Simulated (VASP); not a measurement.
System: Y$_{4}$Si$_{8}$Os$_{7}$ (cell with a defect).

```
CELL_PARAMETERS angstrom
0.00000 8.36236 0.00000
8.36236 0.00000 0.00000
2.09059 2.09059 -4.89904
ATOMIC_POSITIONS crystal
Y 0.99586 0.99539 0.01702
Y 0.00540 0.50443 0.98019
Y 0.52455 0.00562 0.96625
Y 0.47671 0.49421 0.03093
Os 0.36940 0.11967 0.48943
Os 0.00064 0.24989 0.49861
Os 0.37903 0.63167 0.49190
Os 0.13288 0.88060 0.49196
Os 0.63185 0.38015 0.50775
Os 0.86838 0.61923 0.50523
Os 0.62224 0.86816 0.50529
Si 0.22327 0.17724 0.18106
Si 0.31348 0.32629 0.68769
Si 0.17457 0.66437 0.28748
Si 0.30917 0.80713 0.76163
Si 0.68776 0.17353 0.30947
Si 0.77799 0.32260 0.81609
Si 0.69209 0.69270 0.23557
Si 0.82671 0.83548 0.70969
```

Computed pressure about −4 GPa in this cell.

All numbers below come from VASP 6.6.1, VASP Kohn-Sham DFT of a periodic cell, PBE, VASP PAW PBE potentials, recommended.

Predict the valence pseudo-density and electron localisation function between the atoms.

Si–Os (2.34 Å): ρ is about 0.62 e/Å³ halfway; the ELF peaks at about 0.70 in the valence shell of Si, 0.8 Å from its nucleus, and is about 0.55 at the midpoint.
Si–Si (2.44 Å): ρ is about 0.45 e/Å³ halfway; the ELF peaks at about 0.85 between the atoms.
Y–Os (2.94 Å): the density is about 0.27 e/Å³ at the midpoint; the ELF is about 0.35 at the midpoint.

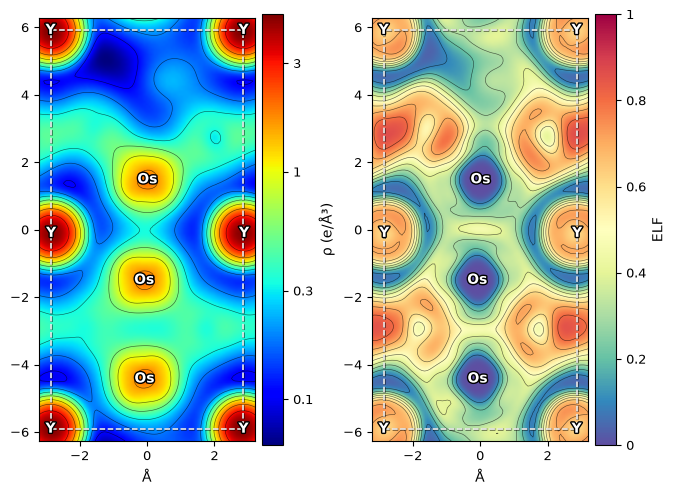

Computed valence pseudo-density and electron localisation function on the (110) plane of the calculation cell, in this order. Atoms just off the plane (Si, 0.6 Å away) can leave unmarked features too.

In a PAW calculation such maps are meaningful between the atoms, not at the nuclei.

The PBE single point behind this (19 atoms in its input) took 14 min of wall time on one MPI rank of Intel Xeon Platinum 8488C (Sapphire Rapids). The command was `mpirun -np 1 vasp_std > vasp.out`. The host was shared with other jobs, which can slow a run.
